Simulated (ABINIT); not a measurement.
## NbTe$_{2}$: phonon calculation (part 1 of 3)

The run: phonon calculation of NbTe$_{2}$ (3 atoms in the cell). Method and program: Kohn-Sham DFT of a periodic cell, PBE with D3, JTH PAW PBE v2.0, no spin polarisation (ABINIT 10.8.3).

The structure derives from a Materials Project entry.

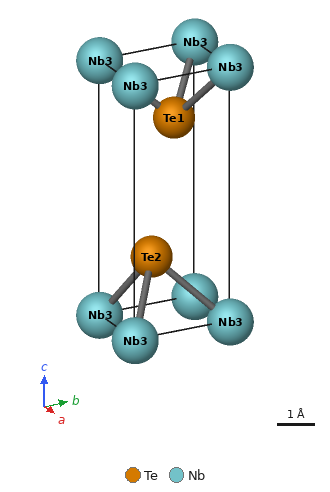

Fig. 1: The structure (ball-and-stick view of the cell of the calculation, set on other vectors, seen slightly off an axis; atoms are numbered from 1 in the order of the input). Near neighbours in the crystal (not all of them lie inside the picture): Te has 3 Nb at 2.68 to 2.98 Å; Nb has 6 Te at 2.68 to 2.98 Å.

## Input file
```
# Datasets
ndtset 2

# Pseudopotentials
pp_dirpath "./"
pseudos "Te.GGA_PBE-JTH.xml, Nb.GGA_PBE-JTH.xml"

# Structure
acell 3*1.0
rprim
     7.0306581664     0.0000000000     0.0000000000
    -3.5153290831     6.0887285773     0.0000000000
     0.0000000000     0.0000000000    13.5082658911
ntypat 2
znucl 52 41
natom 3
typat 1 1 2
chkprim 0
chksymtnons 0
tolsym 1.0e-6
xred
   0.3315410000   0.6708750000   0.2453740000
   0.6820930000   0.3634240000   0.7348590000
   0.0007650000  -0.0270500000   0.0026540000

# Plane-wave basis
ecut 22.5
pawecutdg 44.5

# k points
ngkpt 4 4 2
nshiftk 1
shiftk 0.0 0.0 0.0

# Exchange and correlation
ixc 11
vdw_xc 6

# Bands and occupations
nband 20
occopt 3
tsmear 0.05 eV

# SCF cycle
nstep 80
npulayit 2

# Output
prteig 0
prtebands 0
prtwf 0
prtden 0
prtpot 0

# Dataset 1: ground state
kptopt1 1
tolvrs1 1.0e-15
prtwf1 1
tolwfr1 1.0e-17
nbdbuf1 3

# Dataset 2: response at q = 0 to atomic displacements
rfphon2 1
rfatpol2 1 3
rfdir2 1 1 1
getwfk2 1
kptopt2 2
nqpt2 1
qpt2 0.0 0.0 0.0
tolvrs2 1.0e-6
```

## File mrgddb.in
```
merged_DDB
NbTe2
2
runo_DS1_DDB
runo_DS2_DDB
```

## File anaddb.abi
```
ddb_filepath "merged_DDB"
output_file "anaddb.abo"
outdata_prefix "ana"
asr 1
chneut 0
dipdip 0
dieflag 0
enunit 0
eivec 1
nph1l 1
qph1l 0.0 0.0 0.0 1.0
```

Run as:
```bash
abinit run.abi > log 2>&1
mrgddb < mrgddb.in > mrgddb.log 2>&1
anaddb anaddb.abi > anaddb.log 2>&1
```

## Output
```
.Version 10.8.3 of ABINIT
 DATASET    1 : space group P1 (#  1); Bravais aP (primitive triclinic)
================================================================================
 Values of the parameters that define the memory need for DATASET  1.
     intxc =       0    ionmov =       0      iscf =      17    lmnmax =      18
     lnmax =       6     mgfft =      60  mpssoang =       3    mqgrid =    4057
     natom =       3  nloc_mem =       2    nspden =       1   nspinor =       1
    nsppol =       1      nsym =       1    n1xccc =       1    ntypat =       2
    occopt =       3   xclevel =       2
       mpw =        2961          nfft =       61440          nkpt =          20
 PAW method is used; the additional fine FFT grid is defined by:
   mgfftf=        90    nfftf =    182250
================================================================================
================================================================================

 DATASET    2 : space group P1 (#  1); Bravais aP (primitive triclinic)
================================================================================
 Values of the parameters that define the memory need for DATASET  2 (RF).
     intxc =       0      iscf =       7    lmnmax =      18     lnmax =       6
     mgfft =      60  mpssoang =       3    mqgrid =    3001     natom =       3
  nloc_mem =       2    nspden =       1   nspinor =       1    nsppol =       1
      nsym =       1    n1xccc =       1    ntypat =       2    occopt =       3
   xclevel =       2
      nfft =       61440          nkpt =          20
================================================================================
================================================================================

--------------------------------------------------------------------------------
------------- Echo of variables that govern the present computation ------------
--------------------------------------------------------------------------------
 -outvars: echo values of preprocessed input variables --------
            acell      1.0000000000E+00  1.0000000000E+00  1.0000000000E+00 Bohr
              amu      1.27600000E+02  9.29063800E+01
          chkprim           0
      chksymtnons           0
             ecut      2.25000000E+01 Hartree
           getwfk1          0
           getwfk2          1
             iscf1         17
             iscf2          7
              ixc          11
           jdtset        1    2
           kptopt1          1
           kptopt2          2
         kptrlatt        4    0    0      0    4    0      0    0    2
          kptrlen      2.70165318E+01
            natom           3
            nband          20
           nbdbuf1          3
           nbdbuf2          2
           ndtset           2
            ngfft          32      32      60
          ngfftdg          45      45      90
             nkpt          20
         npulayit           2
             nqpt1          0
             nqpt2          1
            nstep          80
             nsym           1
           ntypat           2
           occopt           3
        optdriver1          0
        optdriver2          1
        pawecutdg      4.45000000E+01 Hartree
         pawxcdev           0
           prtden           0
        prtebands           0
           prteig           0
            prtwf1          1
            prtwf2          0
           rfphon1          0
           rfphon2          1
            rprim      7.0306581664E+00  0.0000000000E+00  0.0000000000E+00
                      -3.5153290831E+00  6.0887285773E+00  0.0000000000E+00
                       0.0000000000E+00  0.0000000000E+00  1.3508265891E+01
          spgroup           1
           tolsym      1.00000000E-06
           tolvrs1     1.00000000E-15
           tolvrs2     1.00000000E-06
           tolwfr1     1.00000000E-17
           tolwfr2     0.00000000E+00
           tsmear      1.83746611E-03 Hartree
            typat      1  1  2
           useylm           1
           vdw_xc           6
           xangst     -1.4496788240E-02  2.1615702552E+00  1.7539987352E+00
                       1.8616495352E+00  1.1709580897E+00  5.2529679451E+00
                       5.3165431656E-02 -8.7155543736E-02  1.8971499194E-02
            xcart     -2.7394959478E-02  4.0847757843E+00  3.3145772348E+00
                       3.5180077640E+00  2.2127900945E+00  9.9266707645E+00
                       1.0046810520E-01 -1.6470010802E-01  3.5850937675E-02
             xred      3.3154100000E-01  6.7087500000E-01  2.4537400000E-01
                       6.8209300000E-01  3.6342400000E-01  7.3485900000E-01
                       7.6500000000E-04 -2.7050000000E-02  2.6540000000E-03
            znucl       52.00000   41.00000

================================================================================

 chkinp: Checking input parameters for consistency, jdtset=   1.

 chkinp: Checking input parameters for consistency, jdtset=   2.

================================================================================
== DATASET  1 ==================================================================

--- !DatasetInfo
iteration_state: {dtset: 1, }
dimensions: {natom: 3, nkpt: 20, mband: 20, nsppol: 1, nspinor: 1, nspden: 1, mpw: 2961, }
cutoff_energies: {ecut:  22.5, pawecutdg:  44.5, }
electrons: {nelect:   2.50000000E+01, charge:   0.00000000E+00, occopt:   3.00000000E+00, tsmear:   1.83746611E-03, }
meta: {optdriver: 0, ionmov: 0, optcell: 0, iscf: 17, paral_kgb: 0, }
...

 Exchange-correlation functional for the present dataset will be:
  GGA: Perdew-Burke-Ernzerhof functional - ixc=11
  J.P.Perdew, K.Burke, M.Ernzerhof, PRL 77, 3865 (1996)

 Real(R)+Recip(G) space primitive vectors, cartesian coordinates (Bohr,Bohr^-1):
 R(1)=  7.0306582  0.0000000  0.0000000  G(1)=  0.1422342  0.0821190  0.0000000
 R(2)= -3.5153291  6.0887286  0.0000000  G(2)=  0.0000000  0.1642379  0.0000000
 R(3)=  0.0000000  0.0000000 13.5082659  G(3)=  0.0000000  0.0000000  0.0740287
 Unit cell volume ucvol=  5.7825873E+02 bohr^3
 Angles (23,13,12)=  9.00000000E+01  9.00000000E+01  1.20000000E+02 degrees

 Coarse grid specifications (used for wave-functions):

 getcut: wavevector=  0.0000  0.0000  0.0000  ngfft=  32  32  60
         ecut(hartree)=     22.500   => boxcut(ratio)=   2.08015

 Fine grid specifications (used for densities):

 getcut: wavevector=  0.0000  0.0000  0.0000  ngfft=  45  45  90
         ecut(hartree)=     44.500   => boxcut(ratio)=   2.08407

--- Pseudopotential description ------------------------------------------------
- pspini: atom type   1  psp file is ./Te.GGA_PBE-JTH.xml
 Pseudopotential format is: paw10
 basis_size (lnmax)=  4 (lmn_size=  8), orbitals=   0   0   1   1
 Spheres core radius: rc_sph= 2.31107438
 Shapefunction is SIN type: shapef(r)=[sin(pi*r/rshp)/(pi*r/rshp)]**2
 Radius for shape functions =  2.10488624
 Compensation charge density is not taken into account in XC energy/potential

- pspini: atom type   2  psp file is ./Nb.GGA_PBE-JTH.xml
 Pseudopotential format is: paw10
 basis_size (lnmax)=  6 (lmn_size= 18), orbitals=   0   0   1   1   2   2
 Spheres core radius: rc_sph= 2.22094190
 Shapefunction is BESSEL type: shapef(r,l)=aa(1,l)*jl(q(1,l)*r)+aa(2,l)*jl(q(2,l)*r)
 Radius for shape functions =  1.90969629
 Compensation charge density is not taken into account in XC energy/potential

   5.89971363E+03                                ecore*ucvol(ha*bohr**3)
--------------------------------------------------------------------------------

================================================================================

--- !BeginCycle
iteration_state: {dtset: 1, }
solver: {iscf: 17, nstep: 80, nline: 4, wfoptalg: 10, }
tolerances: {tolwfr: 1.00E-17, tolvrs: 1.00E-15, }
...

     iter   Etot(hartree)      deltaE(h)  residm     nres2
 ETOT  1  -74.138446908235    -7.414E+01 3.661E-01 1.328E+01
 ETOT  2  -74.264913018044    -1.265E-01 1.977E-04 8.464E+00
 ETOT  3  -74.249972935617     1.494E-02 5.937E-04 3.514E-01
 ETOT  4  -74.249941734922     3.120E-05 2.635E-05 9.397E-02
 ETOT  5  -74.249606341028     3.354E-04 1.186E-05 4.668E-03
 ETOT  6  -74.249612718353    -6.377E-06 2.293E-07 3.062E-03
 ETOT  7  -74.249615288347    -2.570E-06 1.726E-07 8.983E-04
 ETOT  8  -74.249614007093     1.281E-06 8.337E-08 1.015E-04
 ETOT  9  -74.249614916698    -9.096E-07 1.441E-08 2.227E-05
 ETOT 10  -74.249615319709    -4.030E-07 5.037E-09 3.845E-06
 ETOT 11  -74.249615339836    -2.013E-08 4.946E-10 2.614E-07
 ETOT 12  -74.249615345156    -5.319E-09 3.286E-11 7.585E-08
 ETOT 13  -74.249615346822    -1.667E-09 3.332E-11 1.758E-08
 ETOT 14  -74.249615346855    -3.307E-11 1.513E-12 2.007E-09
 ETOT 15  -74.249615346874    -1.822E-11 1.180E-13 3.246E-10
 ETOT 16  -74.249615346881    -7.219E-12 8.063E-14 9.257E-11
 ETOT 17  -74.249615346883    -1.620E-12 6.410E-15 1.365E-11
 ETOT 18  -74.249615346883     0.000E+00 2.783E-15 2.228E-12
 ETOT 19  -74.249615346883    -1.705E-13 1.128E-15 3.255E-14
 ETOT 20  -74.249615346882     7.248E-13 9.898E-18 6.531E-15
 ETOT 21  -74.249615346882    -4.974E-13 9.993E-18 2.654E-16

 At SCF step   21  max residual=  9.99E-18 < tolwfr=  1.00E-17 AND nres2   =  2.65E-16 < tolvrs=  1.00E-15 =>converged.

 Cartesian components of stress tensor (hartree/bohr^3)
  sigma(1 1)=  5.14772523E-05  sigma(3 2)= -2.79727907E-05
  sigma(2 2)=  5.20348313E-05  sigma(3 1)= -3.22160191E-05
  sigma(3 3)= -9.26121910E-06  sigma(2 1)=  1.78508781E-05

--- !ResultsGS
iteration_state: {dtset: 1, }
comment   : Summary of ground state results
lattice_vectors:
- [  7.0306582,   0.0000000,   0.0000000, ]
- [ -3.5153291,   6.0887286,   0.0000000, ]
- [  0.0000000,   0.0000000,  13.5082659, ]
lattice_lengths: [   7.03066,    7.03066,   13.50827, ]
lattice_angles: [ 90.000,  90.000, 120.000, ] # degrees, (23, 13, 12)
lattice_volume:   5.7825873E+02
convergence: {deltae: -4.974E-13, res2:  2.654E-16, residm:  9.993E-18, diffor: null, }
etotal    :  -7.42496153E+01
entropy   :   0.00000000E+00
fermie    :  -1.01963889E-01
cartesian_stress_tensor: # hartree/bohr^3
- [  5.14772523E-05,   1.78508781E-05,  -3.22160191E-05, ]
- [  1.78508781E-05,   5.20348313E-05,  -2.79727907E-05, ]
- [ -3.22160191E-05,  -2.79727907E-05,  -9.26121910E-06, ]
pressure_GPa:  -9.2432E-01
xred      :
- [  3.3154E-01,   6.7087E-01,   2.4537E-01, Te]
- [  6.8209E-01,   3.6342E-01,   7.3486E-01, Te]
- [  7.6500E-04,  -2.7050E-02,   2.6540E-03, Nb]
cartesian_forces: # hartree/bohr
- [  7.40799053E-03,  -7.44382884E-03,   1.84723679E-02, ]
- [  1.49515391E-03,  -1.16000335E-02,   1.05601758E-02, ]
- [ -8.90314444E-03,   1.90438624E-02,  -2.90325437E-02, ]
force_length_stats: {min:   1.57579686E-02, max:   3.58444315E-02, mean:   2.42837787E-02, }
...

 Integrated electronic density in atomic spheres:
 ------------------------------------------------
 Atom  Sphere_radius  Integrated_density
    1        2.31107          3.18253698
    2        2.31107          3.13527050
    3        2.22094         10.08056379

================================================================================

 ----iterations are completed or convergence reached----

 Mean square residual over all n,k,spin=   52.040E-19; max=  99.926E-19
 reduced coordinates (array xred) for    3 atoms
       0.331541000000      0.670875000000      0.245374000000
       0.682093000000      0.363424000000      0.734859000000
       0.000765000000     -0.027050000000      0.002654000000
 rms dE/dt=  1.7502E-01; max dE/dt=  3.9210E-01; dE/dt below (all hartree)
    1      -0.052085494354      0.071368819360     -0.249604382491
    2      -0.010514361325      0.075889255078     -0.142724387651
    3       0.062592519950     -0.147246550119      0.392104594207

 cartesian coordinates (angstrom) at end:
    1     -0.01449678823969     2.16157025523151     1.75399873522441
    2      1.86164953522446     1.17095808971456     5.25296794512978
    3      0.05316543165581    -0.08715554373618     0.01897149919423

 cartesian forces (hartree/bohr) at end:
    1      0.00740799052925    -0.00744382883721     0.01847236789611
    2      0.00149515391492    -0.01160003352111     0.01056017578344
    3     -0.00890314444417     0.01904386235832    -0.02903254367955
 frms,max,avg= 1.4849819E-02 2.9032544E-02   3.478E-07 -4.301E-07  5.532E-06 h/b

 cartesian forces (eV/Angstrom) at end:
    1      0.38093418911738    -0.38277706900885     0.94988734904546
    2      0.07688390555262    -0.59649770685462     0.54302607206641
    3     -0.45781809467000     0.97927477586347    -1.49291342111187
 frms,max,avg= 7.6360840E-01 1.4929134E+00   1.788E-05 -2.212E-05  2.845E-04 e/A
 length scales=  1.000000000000  1.000000000000  1.000000000000 bohr
              =  0.529177210544  0.529177210544  0.529177210544 angstroms
 Fermi (or HOMO) energy (hartree) =  -0.10196   Average Vxc (hartree)=  -0.36089
 Eigenvalues (hartree) for nkpt=  20  k points:
 kpt#   1, nband= 20, wtk=  0.03125, kpt=  0.0000  0.0000  0.0000 (reduced coord)
  -2.13483   -1.25493   -1.25440   -1.25392   -0.55657   -0.51536   -0.29441   -0.17814
  -0.17638   -0.12916   -0.10830   -0.10159   -0.09935   -0.05429   -0.05298    0.02747
   0.02803    0.09234    0.10453    0.20617
      occupation numbers for kpt#   1
   2.00000    2.00000    2.00000    2.00000    2.00000    2.00000    2.00000    2.00000
   2.00000    2.00000    1.93842    0.89815    0.38917    0.00000    0.00000    0.00000
   0.00000    0.00000    0.00000    0.00000
 prteigrs : prtvol=0 or 1, do not print more k-points.
```

Run time: the PBE+D3 phonon run behind this took 15 min on one thread of Arm Neoverse V1. The host was shared, so the time is rough.
